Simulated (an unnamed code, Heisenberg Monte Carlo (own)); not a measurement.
## BaMn2Bi2: the spin model worked by hand

The couplings of BaMn2Bi2 come from one DFT run. What ordering temperature do they give in mean field, and can the program's values be reproduced by hand?

Method: PBE; plane-wave spin-polarised DFT, collinear, default PAW files, exchange couplings from one run's states, in the unnamed code.

Experimental background.

For BaMn2Bi2, ThCr2Si2-type tetragonal (single crystal of about 100 mg), “Magnetic structure and spin excitations in BaMn2Bi2” (2013, arxiv:1310.7317) gives, by single-crystal neutron diffraction: ordering temperature (Neel temperature from (101) magnetic reflection) 387.2 ± 0.4 K.

In doubt: couplings from runs with rigid moments are approximate, which bears on exchange couplings and what follows from them.

## (1) The structure

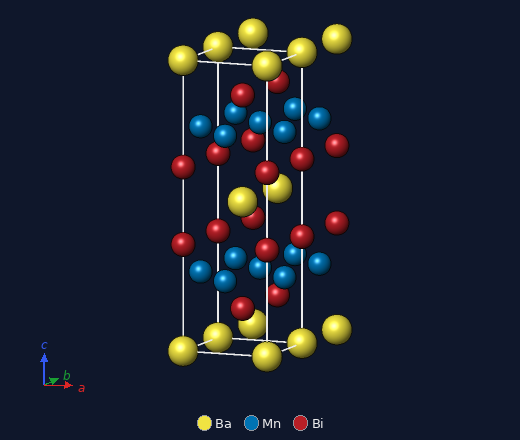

The cell as given, slightly off an axis (barium yellow, manganese blue, bismuth red). 1×2×1 cells are drawn. This picture shows the conventional cell, with its axes. Some periodic images of atoms are drawn too.

## (2) What the run gave

File input.yaml:

```yaml
crystal:
  lattice:
    - [-2.2462852742, 2.2462852742, 7.2781801451]
    - [2.2462852742, -2.2462852742, 7.2781801451]
    - [2.2462852742, 2.2462852742, -7.2781801451]
  atoms:
    - { symbol: Ba, position: [0.0, 0.0, 0.0] }
    - { symbol: Mn, position: [0.25, 0.75, 0.5], spin: 3.9 }
    - { symbol: Mn, position: [0.75, 0.25, 0.5], spin: -3.9 }
    - { symbol: Bi, position: [0.366788, 0.366788, 0.0] }
    - { symbol: Bi, position: [0.633212, 0.633212, 0.0] }
magnetization:
  spin_polarized: true
kpoints:
  mp_grid: { grid: [12, 12, 12] }
  band_path:
    path:
      - [0.0, 0.0, 0.0]
      - [0.0, 0.0, 0.5]
      - [0.25, 0.25, 0.25]
      - [0.0, 0.5, 0.0]
      - [0.0, 0.0, 0.0]
      - [0.5, 0.5, -0.5]
      - [0.2738135546, 0.7261864454, -0.2738135546]
    npoints: 11
hamiltonian:
  xc: pbe
scf:
  occupations: { method: fermi_dirac, width: 0.1 }
  lower_state_search: "off"
output:
  write_bands: true
  eigenstates:
    nscf_kmesh: { grid: [14, 14, 14] }
    top_band: c70
    exchange_couplings: { magnetic: [{ species: Mn }] }
checkpoint:
  read: ground.run
```

On the command line:

```
dft run input.yaml --threads 4 --pin off --max-ram 8192MiB --backend cpu --events-out ev --progress --plain --runs-dir out
```

Numbers of over 12 decimals in the logs are rounded to 6 here.

The program printed:

```text
[...]
k-point 0 ↑: bands = [... 31 lower, 8.7895, 10.0936, 10.0936, 10.3413, 10.7579, 10.8787, 11.4767, 11.5264, ... 8 higher]
  k-point 1 ↑: bands = [... 31 lower, 8.7503, 9.6981, 9.7967, 10.3325, 10.9591, 10.9661, 11.4767, 11.7028, ... 8 higher]
  k-point 2 ↑: bands = [... 31 lower, 8.5978, 9.1992, 9.3405, 10.3083, 10.9841, 11.1521, 11.4958, 11.6572, ... 8 higher]
  k-point 162 ↓: bands = [... 31 lower, 8.8649, 8.8649, 10.0916, 10.0916, 10.5546, 10.6318, 11.4776, 11.6570, ... 8 higher]
[key lines of the parts left out:]
SCF converged after 3 iterations
Magnetization: 0.0000 μB (35.0000 up, 35.0000 down)
Free energy (F): -38541.358503 eV
Fermi energy:    10.425524 eV
```

It took 9.5 min on 4 threads of Arm Neoverse V1, shared host; peak memory 3.8 GiB.

No rotation is typed; constrained moments failed or did not fit here, and the run fell back to rigid ones.

This run about the antiferromagnetic state, at rigid moments, gave the couplings below. The convention is E = −Σ J_ij e_i·e_j over ordered pairs of unit vectors, so every pair counts twice and J > 0 favours parallel moments. The Mn atoms that carry the moments see the same couplings, so one of them stands for all; s is +1 for neighbours whose moment is parallel in this state and −1 for opposed ones.

| distance (Å) | neighbours z | s | J (meV) |
| --- | --- | --- | --- |
| 3.18 | 4 | -1 | -36.7 |
| 4.49 | 4 | +1 | -9.5 |
| 6.35 | 4 | +1 | 0.498 |
| 7.10 | 8 | -1 | 0.83 |
| 7.28 | 2 | -1 | -3.41 |

Shells beyond 7.28 Å are left out: from this cut on the running sum stays, over the next shells, within 2.5 % of the sum out to 11.6 Å, so closeness to the program's value is partly built in; the exercise shows the formula.

## (3) Mean-field temperature

In mean field each spin sees h = 2 J₀ m along its own direction, with J₀ = Σ z s J (the 2 comes from counting each pair twice). For classical unit spins m = coth x − 1/x with x = h/k_BT, which is x/3 for small x, so order sets in at k_BT = 2 J₀/3.

| distance (Å) | z × s × J | term (meV) | running J₀ (meV) | 2 J₀/3k_B (K) |
| --- | --- | --- | --- | --- |
| 3.18 | 4 × (-1) × (-36.7) | 147 | 147 | 1136 |
| 4.49 | 4 × (+1) × (-9.5) | -38 | 109 | 842 |
| 6.35 | 4 × (+1) × (0.498) | 1.99 | 111 | 857 |
| 7.10 | 8 × (-1) × (0.83) | -6.64 | 104 | 806 |
| 7.28 | 2 × (-1) × (-3.41) | 6.82 | 111 | 859 |

With k_B = 0.08617 meV/K: T = 2 × 111.0 / (3 × 0.08617) = 859 K. The program, summing all shells, gives 867 K.

## (4) A check against total energies

The energy of a collinear order is −Σ z s J a spin, with the signs s of that order. Summed by program over every pair out to 11.6 Å, against the free energies of self-consistent runs at a smearing of 0.1 eV (meV a magnetic atom, above «antiferro +−»; q in fractions of the reciprocal vectors of the smallest cell):

| typed order | from the couplings | self-consistent | largest moment (μB) |
| --- | --- | --- | --- |
| antiferro q=(0,0,1/2) +−+− | 76.3 | 102 | 3.89 |
| antiferro q=(0,1/2,0) +−+− | 114 | 122 | 3.89 |
| ferro ++ | 290 | 246 | 3.87 |

## (5) Outcome

```json
{
  "J₀ from the table": "111 meV",
  "mean-field temperature by hand": "859 K",
  "mean-field temperature of the program": "867 K"
}
```

What this shows: The table gives J₀ = 111 meV and a mean-field temperature of 859 K, 0.95 % from the program's value. Summed by distance, the neighbours at 3.18 Å support the order most, with 147 meV. The negative terms, 2 of 5, work against the order and lower J₀ by 44.6 meV together. The couplings miss the energies of the other orders by up to 25 %; leaving out the last 1 Å of pairs moves the sums by up to 1.87 meV. Fluctuations lower the estimate: 402 K by Monte Carlo (own code), smoothed heat-capacity peak and 446 K by its susceptibility peak, against 867 K in mean field.

To bear in mind: The temperatures are classical; quantum spins would order higher and widen every miss. On simple test lattices, Monte Carlo cells of this size put the heat-capacity peak about 5 % under the transition. This exercise is set only for crystals whose listed pairs give the program's mean-field value within 4 %, so that agreement is no test of the method. Temperatures are for classical spins of fixed length. Couplings at rigid moments can miss size and sign. The cell is a computed entry of a database, at its computed volume; whether it is the phase that this substance takes at low temperature was not checked, so the results belong to this structure alone. The program's own search for lower states was off in the run that this rests on.

Comparison with the measured values:

```
                quantity  measured  mean field, by hand  Monte Carlo (own code), smoothed heat-capacity peak  its susceptibility peak
ordering temperature (K)     387.2       859 (+121.7 %)                                         402 (+3.8 %)            446 (+15.1 %)
```

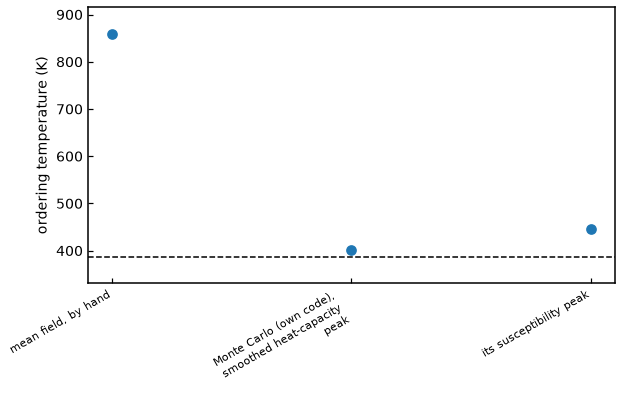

The ordering temperature by level; the dashed line is the measured value.

Measured values from arxiv:1310.7317 (2013).

**Verdict.** For the ordering temperature, of the levels listed nearest comes Monte Carlo (own code), smoothed heat-capacity peak (+3.8 %) and farthest mean field, by hand (+121.7 %). No cell relaxation is part of this session.

[Logs and program files are shortened in this print: banners, set-up blocks, solver, clock and traceback lines can be left out without a mark of their own.]

[Logs are printed without paths, hosts, clocks, repeated set-up lines and the standing remarks that a program may print on its own settings, such as how far it seeks lower states.]

[Hosts, paths, dates, database ids (printed as entryN), source tags and the programs' standing remarks are cut or masked in the printed files.]

[Where a cell is said to come from a database of computed structures, the database is the Materials Project.]
